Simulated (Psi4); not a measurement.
# CH3I (SMILES CI): a chain of runs

Wanted: a geometry optimisation (PBEh-3c/def2-mSVP), then vibrational wavenumbers of CH3I. 

Program for the calculation: Psi4 1.11.

**What was measured.**

NIST CCCBDB quotes, for the gas: dipole moment 1.62 D.

How close the calculation comes is told below.

## (1) The structure to begin with

CH3I: 5 atoms, total charge 0, spin state singlet. As SMILES, `CI`. All atoms were displaced at random from a relaxed shape. The run starts from this shape.

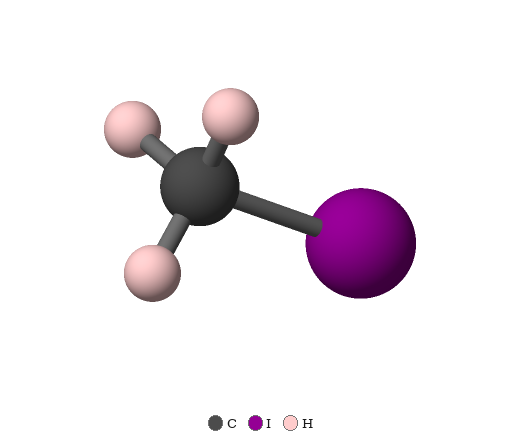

The structure, seen from a chosen angle (carbon dark grey, iodine purple, hydrogen pink).

## (2) A structure relaxation at PBEh-3c/def2-mSVP (density fitting, core potential) (run 1)

Contents of ch3i.inp:

```
memory 1600 mb

molecule system {
  0 1
  C
  I 1 R2
  H 1 R3 2 A3
  H 1 R4 3 A4 2 D4
  H 1 R5 3 A5 4 D5

  R2 = 2.103583
  R3 = 1.079164
  A3 = 107.42299
  R4 = 1.247101
  A4 = 106.63864
  D4 = -111.4817
  R5 = 1.09417
  A5 = 120.11262
  D5 = -126.37955
  units angstrom
}

set globals {
  geom_maxiter 60
}

optimize('pbeh-3c')
```

Command:

```bash
psi4 ch3i.inp ch3i.out -n 1
```

ch3i.out:

```text
[...]
    !!!  WARNING: ECP capability is in beta. Please check occupations closely.  !!!
[...]
  Running in c1 symmetry.
[...]
  Nuclear repulsion =   61.900017665995051
[...]
  Multiplicity = 1
[...]
  Nalpha       = 17
  Nbeta        = 17
[...]
    Number of basis functions: 47
[...]
   @DF-RKS iter   1:  -337.38060823637488   -3.17774e+00   1.12862e-02 ADIIS/DIIS
[...]
    !!!  WARNING: ECP capability is in beta. Please check occupations closely.  !!!
[...]
   @DF-RKS iter   6:  -337.56178014740544   -1.87583e-12   3.04402e-09 DIIS
[...]
    Orbital Energies [Eh]
    ---------------------
    Doubly Occupied:
       1A    -10.489535     2A     -7.087956     3A     -5.070240
       4A     -5.055361     5A     -5.055360     6A     -2.024579
       7A     -2.019472     8A     -2.019472     9A     -2.006287
      10A     -2.006287    11A     -0.837603    12A     -0.716018
      13A     -0.499752    14A     -0.499688    15A     -0.404371
      16A     -0.298946    17A     -0.298940
[...]
  @DF-RKS Final Energy:  -337.56178014740544
   => Energetics <=
    Nuclear Repulsion Energy =             61.1680678900186692
    One-Electron Energy =                -692.6670300796931770
    Two-Electron Energy =                 311.1380973757394486
    DFT Exchange-Correlation Energy =     -17.2067663977641736
    Empirical Dispersion Energy =           0.0058510642938199
    VV10 Nonlocal Energy =                  0.0000000000000000
    Total Energy =                       -337.5617801474054431
[...]
 Multipole Moments:
 ------------------------------------------------------------------------------------
     Multipole            Electronic (a.u.)      Nuclear  (a.u.)        Total (a.u.)
 ------------------------------------------------------------------------------------
 L = 1.  Multiply by 2.5417464519 to convert [e a0] to [Debye]
 Dipole X            :          0.0000344           -0.0000557           -0.0000213
 Dipole Y            :         -0.0007621            0.0009002            0.0001381
 Dipole Z            :         22.7965968          -23.4802516           -0.6836547
 Magnitude           :                                                    0.6836548
[...]
  -Total Gradient:
     Atom            X                  Y                   Z
    ------   -----------------  -----------------  -----------------
       1       -0.000003112041    -0.000073934136    -0.000056923640
       2       -0.000007686146     0.000014603784     0.000010904943
       3        0.000009226075     0.000007119286     0.000024052117
       4        0.000007566569     0.000031588787     0.000002399381
       5       -0.000005675492     0.000021611734     0.000024893955
[...]
    Final optimized geometry and variables:
    Molecular point group: c1
    Full point group: C1
    Geometry (in Angstrom), charge = 0, multiplicity = 1:
    C
    I             1          R2
    H             1          R3      2          A3
    H             1          R4      3          A4      2          D4
    H             1          R5      3          A5      4          D5
    A3        =  108.3965577220
    A4        =  110.4960749262
    A5        =  110.5056612948
    D4        = -118.6817669422
    D5        = -122.6484196602
[...]
```

The script printed:

```text
Optimizer: Optimization complete!
```

It took 29 s on 1 thread of AMD EPYC 7B13 (Zen 3), shared host; peak memory 0.4 GiB.

The path in brief:

```tsv
step	energy from the first frame kept (eV)	largest force (eV/Å)
0	0.0000	4.2755
1	-0.4081	1.1121
2	-0.4316	0.3969
3	-0.4424	0.1697
4	-0.4435	0.1088
5	-0.4437	0.0452
6	-0.4437	0.0128
7	-0.4437	0.0048
```

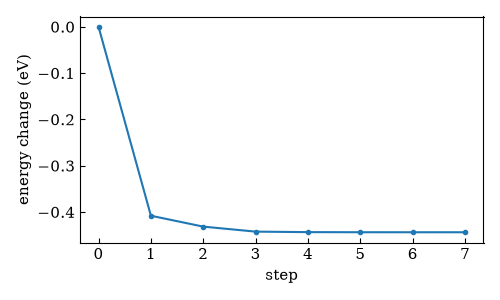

Energy along the run.

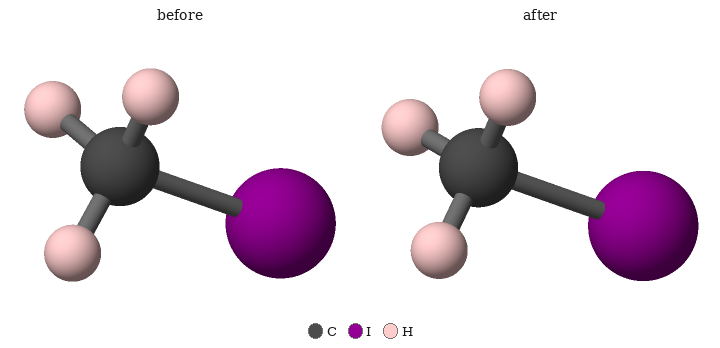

Before and after, at one scale.

After the run. Bond lengths: C1–I2 2.156 Å, C1–H3 1.085 Å, C1–H4 1.085 Å, C1–H5 1.085 Å. Angles: I2–C1–H3 108.4°, I2–C1–H4 108.4°, I2–C1–H5 108.4°, H3–C1–H4 110.5°, H3–C1–H5 110.5°, H4–C1–H5 110.5°.

## (3) The harmonic vibrations at PBEh-3c/def2-mSVP (density fitting, core potential) (run 2)

Contents of input.dat:

```
memory 1600 MB

molecule m {
  C     -0.034820    -0.246553     0.137419
  I      0.316565     1.309660    -1.312983
  H      0.816275    -0.919604     0.130530
  H     -0.147460     0.213531     1.113632
  H     -0.940292    -0.775925    -0.140474
}

set t 298.15
set rotational_symmetry_number 3

result = frequencies('pbeh-3c')
print_variables()
```

Command:

```bash
psi4 -i input.dat -o output.dat -n 1
```

output.dat, shortened:

```text
[...]
  Running in c1 symmetry.
[...]
  Nuclear repulsion =   61.168057055433948
[...]
  Multiplicity = 1
[...]
  Nalpha       = 17
  Nbeta        = 17
[...]
    Number of basis functions: 47
[...]
   @DF-RKS iter   1:  -337.41175522893940   -3.16940e+00   1.08293e-02 ADIIS/DIIS
[...]
   @DF-RKS iter  10:  -337.56177774222112   -8.18545e-12   9.60056e-09 DIIS
[...]
  @DF-RKS Final Energy:  -337.56177774222112
   => Energetics <=
    Nuclear Repulsion Energy =             61.1600322731981407
    One-Electron Energy =                -692.6520541284749015
    Two-Electron Energy =                 311.1307039071939471
    DFT Exchange-Correlation Energy =     -17.2063092870424583
    Empirical Dispersion Energy =           0.0058494929042153
    VV10 Nonlocal Energy =                  0.0000000000000000
    Total Energy =                       -337.5617777422211248
[...]
 Multipole Moments:
 ------------------------------------------------------------------------------------
     Multipole            Electronic (a.u.)      Nuclear  (a.u.)        Total (a.u.)
 ------------------------------------------------------------------------------------
[...]
  -Total Gradient:
     Atom            X                  Y                   Z
    ------   -----------------  -----------------  -----------------
       1        0.000238519672    -0.000307320327    -0.000743162055
       2       -0.000029137752    -0.000045640790    -0.000049469236
       3        0.000003230971     0.000022590053    -0.000001720730
       4        0.000020391044     0.000484036288     0.001087361521
       5       -0.000231138245    -0.000149985936    -0.000296984431
[...]
  ==> Harmonic Vibrational Analysis <==
[...]
  Freq [cm^-1]                 546.1385            958.6863            961.1777
[...]
  IR activ [km/mol]             5.2193             10.9970             10.9246
[...]
  Freq [cm^-1]                1368.9654           1522.2350           1522.6053
[...]
  IR activ [km/mol]            34.2200              8.0713              8.0999
[...]
  Freq [cm^-1]                3168.3152           3289.0772           3289.3517
[...]
  IR activ [km/mol]            10.0723              0.0364              0.0322
[...]
  Total E_0, Enthalpy at 0 [K]                                                         -337.52390207 [Eh]
[...]
  Total H, Enthalpy at  298.15 [K]                                                     -337.51982981 [Eh]
[...]
```

The script printed:

```text
Warning: used thermodynamics relations inappropriate for low-frequency modes: ['546.1385']
```

Run time: 92 s. Hardware: 1 thread of AMD EPYC 7B13 (Zen 3), shared host; peak memory 0.38 GiB.

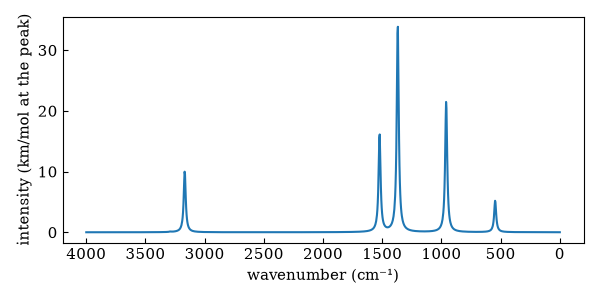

Harmonic infrared spectrum, unscaled, lines broadened by 10 cm⁻¹.

## (4) Results

```
                                                                           quantity             value
                                  run 1, PBEh-3c/def2-mSVP: total energy at the end     -337.56178 Eh
                                            run 1, PBEh-3c/def2-mSVP: dipole moment            1.74 D
                                              run 1, PBEh-3c/def2-mSVP: HOMO energy          -8.13 eV
                                              run 1, PBEh-3c/def2-mSVP: LUMO energy          -0.17 eV
                                            run 1, PBEh-3c/def2-mSVP: HOMO–LUMO gap           7.96 eV
                               run 2, PBEh-3c/def2-mSVP: lowest harmonic wavenumber          546 cm⁻¹
                              run 2, PBEh-3c/def2-mSVP: highest harmonic wavenumber         3289 cm⁻¹
                                        run 2, PBEh-3c/def2-mSVP: zero-point energy       99.4 kJ/mol
run 2, PBEh-3c/def2-mSVP: ideal-gas entropy at 298.15 K (symmetry number 3 as used)  60.5 cal/(mol K)
```

**Reading.** The optimisation (run 1, PBEh-3c/def2-mSVP) took 8 steps and changed the energy by -0.444 eV. All 9 modes (run 2, PBEh-3c/def2-mSVP) are real, so the shape is a minimum at this level. Experiment gives 1.62 D for the dipole moment (NIST CCCBDB), so the computed value is 0.12 D (7 %) too high.
